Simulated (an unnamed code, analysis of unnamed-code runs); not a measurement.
**V_F in ScOF (P2_1/c): charge-transition levels and formation energies**

Wanted: the transition levels of a vacancy in ScOF (P2_1/c), from a cell of 96 host atoms with 1 F taken out.

Method: place-levels on PBEsol runs: charge-transition levels and formation energies with image-charge correction and potential alignment at the atomic sites, in the unnamed code.

**1. Starting point**

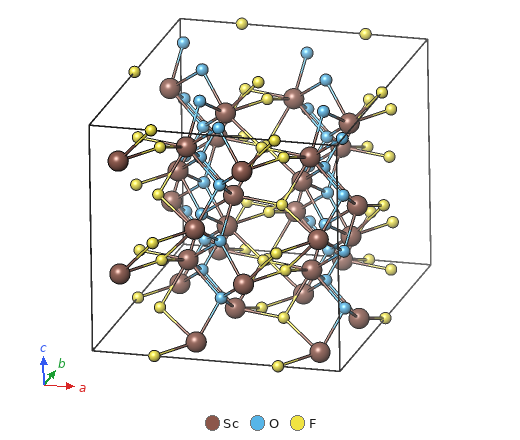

The cell as given, slightly off an axis (scandium brown, oxygen blue, fluorine yellow). Bonds to atoms that aren't drawn are left out. Some periodic images of atoms are drawn too.

The cell holds 95 atoms: 32 Sc, 32 O and 31 F. Its edges and angles: a = 10.308 Å, b = 11.472 Å, c = 10.427 Å, α = 94.5°, β = 100.0°, γ = 63.3°. It derives from ScOF (space group P2_1/c). Nearest the centre at fractional (0.140, 0.664, 0.330): Sc6 at 2.12 Å, Sc7 at 2.19 Å, Sc49 at 2.26 Å, O59 at 2.54 Å, F20 at 2.56 Å, F22 at 2.72 Å, F46 at 2.72 Å, F18 at 2.76 Å.

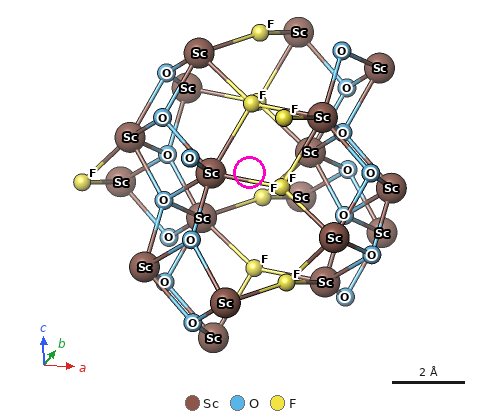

The atoms within 5 Å of the centre. A ring marks the centre wherever it is empty.

Screening for the image-charge correction: ε∞ = principal values (3.32, 3.97, 4.06), ε0 = principal values (9.11, 14.46, 15.47), from a response run on this crystal (DFPT, PBEsol) at that run's own cell.

The cell's shortest repeat is 10.3 Å.

**2. What was run first**

A transition level is the Fermi level at which two charge states cost the same, so each charge needs its own total energy, at its own relaxed structure.

Each atom starts 0.08 Å or so off its site in a random direction. Forces are taken at the zone centre alone. The cell holds 1 electron fewer than the neutral one, with a uniform background that keeps it neutral on the whole.

The sampling was tested on the host first: at the k-points planned (1x1x1 Gamma-centred) its energy lies 0.002 eV an atom from the dense-mesh value, under the bound of 0.02 eV set for this test; that bounds the host's error, not the defect's.

One state's input; the others differ in charge, spin, start and seed, and in occupations where the table says so.

File qp1.relax_smeared/input.yaml:

```yaml
crystal:
  lattice:
    - [5.15376289, 0.0, -0.00558087]
    - [5.15376289, 10.24897956, -0.00558087]
    - [-0.8992495, 0.0, 5.13529377]
  atoms:
    - { symbol: Sc, position: [0.45571843, 0.23601029, 0.28803466] }
    - { symbol: Sc, position: [0.95571843, 0.73601029, 0.28803466] }
    - { symbol: Sc, position: [0.32226099, 0.98601029, 0.21196534] }
    - { symbol: Sc, position: [0.82226099, 0.48601029, 0.21196534] }
    - { symbol: Sc, position: [0.04428157, 0.26398971, 0.71196534] }
    - { symbol: Sc, position: [0.54428157, 0.76398971, 0.71196534] }
    - { symbol: Sc, position: [0.17773901, 0.51398971, 0.78803466] }
    - { symbol: Sc, position: [0.67773901, 0.01398971, 0.78803466] }
    - { symbol: O, position: [0.17059756, 0.37310332, 0.01194354] }
    - { symbol: O, position: [0.67059756, 0.87310332, 0.01194354] }
    - { symbol: O, position: [0.3331958, 0.12310332, 0.48805646] }
    - { symbol: O, position: [0.8331958, 0.62310332, 0.48805646] }
    - { symbol: O, position: [0.32940244, 0.12689668, 0.98805646] }
    - { symbol: O, position: [0.82940244, 0.62689668, 0.98805646] }
    - { symbol: O, position: [0.1668042, 0.37689668, 0.51194354] }
    - { symbol: O, position: [0.6668042, 0.87689668, 0.51194354] }
    - { symbol: F, position: [0.27910227, 0.66363109, 0.65905992] }
    - { symbol: F, position: [0.77910227, 0.16363109, 0.65905992] }
    - { symbol: F, position: [0.14363556, 0.91363109, 0.84094008] }
    - { symbol: F, position: [0.64363556, 0.41363109, 0.84094008] }
    - { symbol: F, position: [0.22089773, 0.83636891, 0.34094008] }
    - { symbol: F, position: [0.72089773, 0.33636891, 0.34094008] }
    - { symbol: F, position: [0.35636444, 0.58636891, 0.15905992] }
    - { symbol: F, position: [0.85636444, 0.08636891, 0.15905992] }
  supercell: [2, 1, 2]
  defects: [{ vacancy: 16 }]
total_charge: 1
basis:
  ecutwfc: 420
  xc_grid: 2
hamiltonian:
  xc: pbesol
kpoints:
  mp_grid: { grid: [1, 1, 1] }
scf:
  occupations: { method: fermi_dirac, width: 0.01 }
  max_iter: 80
output:
  forces: true
  charged_corrections:
    epsilon: [[3.33, 0.0, -0.09], [0.0, 4.06, 0.0], [-0.09, 0.0, 3.96]]
    static_epsilon: [[9.23, 0.0, -0.78], [0.0, 15.47, 0.0], [-0.78, 0.0, 14.34]]
relax:
  f_tol: 0.01
  max_steps: 80
  random_displacement: { amplitude: 0.08, seed: 7 }
checkpoint:
  write: "../qp1.relax_smeared.run"
  compress: false
  write_wavefunctions: true
  write_every: 100000
```

On the command line:

```bash
$ dft run input.yaml --threads 4 --pin off --max-ram 7536MiB --backend cpu --events-out ev --progress --plain --runs-dir out
```

The run of this state that the levels use, under PBEsol:

File qp1.point/input.yaml:

```yaml
crystal:
  checkpoint: "../qp1.relax_smeared.run"
  host: checkpoint
total_charge: 1
basis:
  ecutwfc: 420
  xc_grid: 2
hamiltonian:
  xc: pbesol
kpoints:
  mp_grid: { grid: [1, 1, 1] }
scf:
  occupations: { method: fermi_dirac, width: 0.01 }
  max_iter: 80
output:
  forces: true
  eigenvalues: true
  charged_corrections:
    epsilon: [[3.33, 0.0, -0.09], [0.0, 4.06, 0.0], [-0.09, 0.0, 3.96]]
    static_epsilon: [[9.23, 0.0, -0.78], [0.0, 15.47, 0.0], [-0.78, 0.0, 14.34]]
    defect_position: [0.139551, 0.663631, 0.32953]
  eigenstates: { localisation: true }
  populations: true
  band_densities: [{ bands: [v1, v1] }, { bands: [c1, c1] }]
  write_density: true
  write_potential: true
  volumetric_format: npy
checkpoint:
  read: "../qp1.relax_smeared.run"
  write: "../qp1.point.run"
  compress: false
  write_wavefunctions: false
  write_every: 100000
```

Relaxations under PBEsol at the zone centre alone; times on 4 threads of Intel Xeon 6975P-C (Granite Rapids), shared host:

```
charge  moment (μB)  occupations    outcome  steps  largest displacement against the far atoms (Å)  time
    +1            0  fermi-dirac  converged      6                                            0.28  33 s
     0            1  fermi-dirac  converged      5                                            0.10  60 s
```

Single points under PBEsol at the zone centre alone; times on 4 threads of Intel Xeon 6975P-C (Granite Rapids), shared host:

```
charge  moment (μB)  occupations    outcome   time
    +1            0  fermi-dirac  converged  5.7 s
     0            1  fermi-dirac  converged   19 s
```

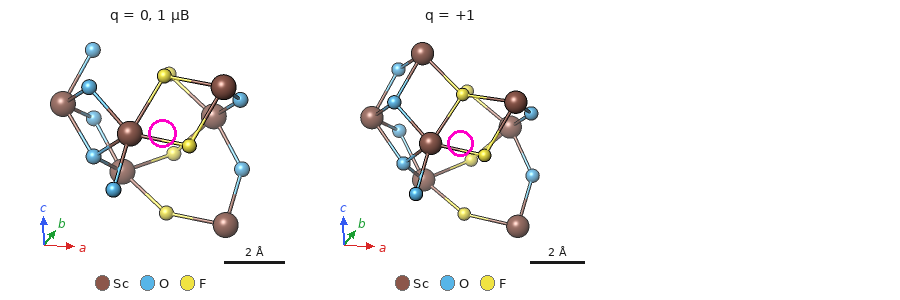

The structures near the centre after relaxation with PBEsol, by charge. A ring marks the centre wherever it is empty.

Distances (Å) from the ideal centre to the nearest atoms after relaxation with PBEsol:

```
charge  moment (μB)       1.       2.       3.      4.       5.      6.
     0            1  Sc 2.13  Sc 2.22  Sc 2.28  O 2.46   F 2.53  F 2.70
    +1            0   O 2.27  Sc 2.29  Sc 2.34  F 2.37  Sc 2.38  F 2.50
```

**3. place-levels, PBEsol**

A charged cell interacts with its images and the background, and its potential has another zero than the host's. place-levels removes the first by a point-charge model, screened by the static dielectric constant since the ions have relaxed around the charge, and the second by comparing potentials at atoms far from the defect.

The host is a run of the defect-free crystal in the same cutoffs, grids and k-points, so that basis and sampling errors cancel in part in the differences. Its band edges come from a run of the primitive cell that searches the zone for them. The host is run in a cell of 24 atoms on a matching mesh. Chemical potentials are energies per atom of F (F2 molecule), run with the same functional and cutoff.

File levels.point.yaml:

```yaml
host:
  run: host.point.run
  levels_from: { run: edges.point.run }
states: [qp1.point.run, q0_M1.point.run]
geometry_from:
  qp1.point.run: qp1.relax_smeared.run
  q0_M1.point.run: q0_M1.relax_smeared.run
  host.point.run: host.relax.run
chemical_potentials:
  F:
    energy: -797.642924
    dataset: <sha256 of the dataset>
epsilon:
  - [3.33, 0.0, -0.09]
  - [0.0, 4.06, 0.0]
  - [-0.09, 0.0, 3.96]
static_epsilon:
  - [9.23, 0.0, -0.78]
  - [0.0, 15.47, 0.0]
  - [-0.78, 0.0, 14.34]
vertical:
  - { from: qp1.point.run, to: qp1.point_neutral.run }
```

On the command line:

```bash
$ dft place-levels levels.point.yaml -- --threads 4 --pin off --max-ram 7536MiB
```

Numbers of over 12 decimals in the logs are rounded to 6 here.

The log of the run:

```text
[... repeated set-up lines and file paths are left out, and long positions are rounded to six places ...]
(+1/0) 3.759 eV above the valence edge, 0.796 eV under the conduction edge
formation energy of charge +1: +2.481 eV with the Fermi level at the valence edge
formation energy of charge 0: +6.240 eV with the Fermi level at the valence edge
vertical +1 to 0: no energy, since no alignment is typed
  the change from vertical[0].from (qp1.point.run) to vertical[0].to (qp1.point_neutral.run): by its potential at epsilon [[3.33, 0, -0.09], [0, 4.06, 0], [-0.09, 0, 3.96]] it stands at 0.128 0.679 0.326, with an rms radius of about 3.3 Å (1.9 2.1 1.7 Å [...]
  edges by pbesol of host.levels_from (edges.point.run), its mesh sampled to repeats of 30.75 Å (the valence edge -0.005 eV and the conduction edge -0.100 eV from those of the host's own run), gap 4.555 eV; the host is sampled to repeats of 10.31 Å
  the defect's cells are sampled to repeats of 10.31 Å, like sampling
  charge +1: -110527.5751 eV with its correction of +0.067 eV, at epsilon [[9.23, 0, -0.78], [0, 15.47, 0], [-0.78, 0, 14.34]], aligned at sites: -0.0903 eV, mean over 44 atomic sites at or beyond 5.15 Å from the defect at [0.1396, 0.6636, 0.3295], with [...]
  charge 0: +0.000 eV for its dipole among its images, +0.000 omitted
  of states[0] (qp1.point.run): it parts from the run at its places by a charge that spreads by about 1.9 Å along one vector (1.6 Å or more is wide), by its potential at epsilon [[3.33, 0, -0.09], [0, 4.06, 0], [-0.09, 0, 3.96]], taken for that of held ions [...]
  of states[1] (q0_M1.point.run): its only k-point is the zone centre, where a defect's energies can be off by tenths of an eV or more: see "From the zone centre to a mesh" in the quickstart; stability_check_not_made
  of vertical[0].from (qp1.point.run): its only k-point is the zone centre, where a defect's energies can be off by tenths of an eV or more: see "From the zone centre to a mesh" in the quickstart; [...]
  vertical[0].to (qp1.point_neutral.run): levels filled in part (TS 0.004 eV): its energy is of no whole electron's
  of vertical[0].to (qp1.point_neutral.run): its only k-point is the zone centre, where a defect's energies can be off by tenths of an eV or more: see "From the zone centre to a mesh" in the quickstart; [...]
```

It took 0.17 s on 4 threads of Intel Xeon 6975P-C (Granite Rapids), shared host.

Levels between the charges placed, in eV above the valence top:

```
        gap (eV)  (+1/0)
PBEsol      4.55    3.76
```

Corrections by state:

```
charge  moment (μB)  image terms and alignment (eV)  band filling (eV)                                 ε used  over the lowest of its charge, as the program ranks them, band filling apart (eV)
    +1          0.0                           0.067                  -  principal values (9.11, 14.46, 15.47)                                                                              0.000
     0          1.0                           0.000                  -                                      -                                                                              0.000
```

The charged structures listed were also run neutral, and place-levels reads from each pair, by the potential or the spins, how wide the charge is by which they differ; that can be the carrier of either run.

```
charge  rms radius (Å)  spread where it is widest against the cell (Å)  wide from (Å)  reading
    +1             3.3                                            1.93           1.58     wide
```

The neutral runs of these pairs need not share the spin of the lowest neutral state, and very wide values only mean spread over the cell.

From the program's caveats on the states, each cut to its opening words:

- charge +1: it parts from the run at its places by a charge that spreads by about 1.9 Å along one vector (1.6 Å or more is wide), by its potential at epsilon [[3.33, 0, [...]
- charge +1, 0 (1 μB): its only k-point is the zone centre, where a defect's energies can be off by tenths of an eV or more
- charge +1: its displacements don't fall off away from the defect: farther atoms stand 0.021 Å off the host's places
- charge 0 (1 μB): flagged: stability check not made

Chemical potentials of the elements' reference phases, run alike. Formation energies (elemental references), with the Fermi level at the valence top and at the conduction bottom (gap 4.55 eV):

```
charge  at valence top (eV)  at conduction bottom (eV)  correction included (eV)
    +1                 2.48                       7.04                      0.07
     0                 6.24                       6.24                      0.00
```

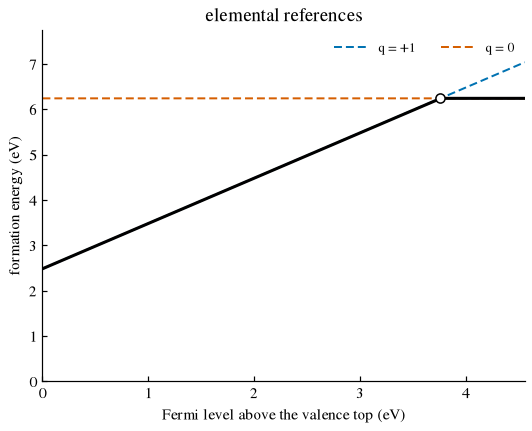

Formation energy against Fermi level; the thick line follows the lowest charge state and circles mark the transition levels.

Charge transition levels, in eV, zero at the valence-band top of the host:

```
     conduction bottom  valence top
V_F               4.55         0.00
```

```
      level  energy (eV)
V_F  (+1/0)         3.76
```

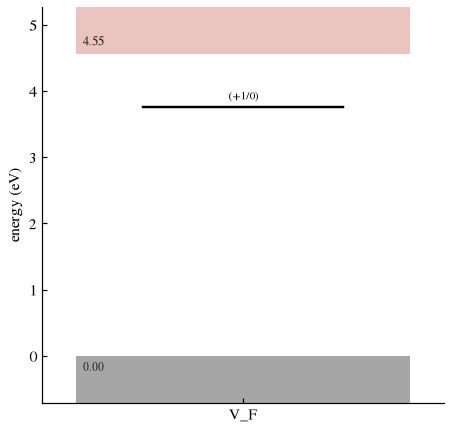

Charge transition levels. Shaded: valence and conduction bands.

**4. Summary of results**

| Quantity | Value |
| --- | --- |
| gap of the host | 4.55 eV (PBEsol) |
| level (plus 1/0) | 3.76 eV above the valence top |
| lowest of the charges placed, just above the valence top (0.02 eV) | +1 |
| lowest of the charges placed, just below the conduction bottom (0.02 eV) | 0 |
| lowest formation energy at mid-gap of the charges run, elemental references | 4.76 eV |

What this shows: Of the charges placed (0 and +1), the lowest changes at 3.76 eV (+1/0) above the valence top, in a gap of 4.55 eV. Charges above +1 and below 0 were not placed, so these runs say nothing of levels that involve them. States placed: +1 at 0 μB; 0 at 1 μB. Other spin states or structures, where not listed, weren't placed. Keep in mind: sampling at the zone centre alone can move energies of charged and open-shell states by tenths of an eV or more in cells of this size; PBEsol makes the gap too small and tends to spread out bound carriers; where a gas molecule sets a chemical potential or the host's formation energy, its binding is uncorrected.

[Logs are printed without paths, hosts, clocks, repeated set-up lines and the standing remarks that a program may print on its own settings, such as how far it seeks lower states.]

[Hosts, paths, dates, database ids (printed as entryN), source tags and the programs' standing remarks are cut or masked in the printed files.]

[Where a table of states has a column of steps, it counts the stored structures, which are thinned; the runs took as many ionic steps or more.]

[A defect's name tells the site on which it was built; relaxed atoms can leave that site.]

[For some hosts the program warned that the k-mesh of the response run may be too coarse for force constants and the static dielectric constant; such warnings are not shown here.]
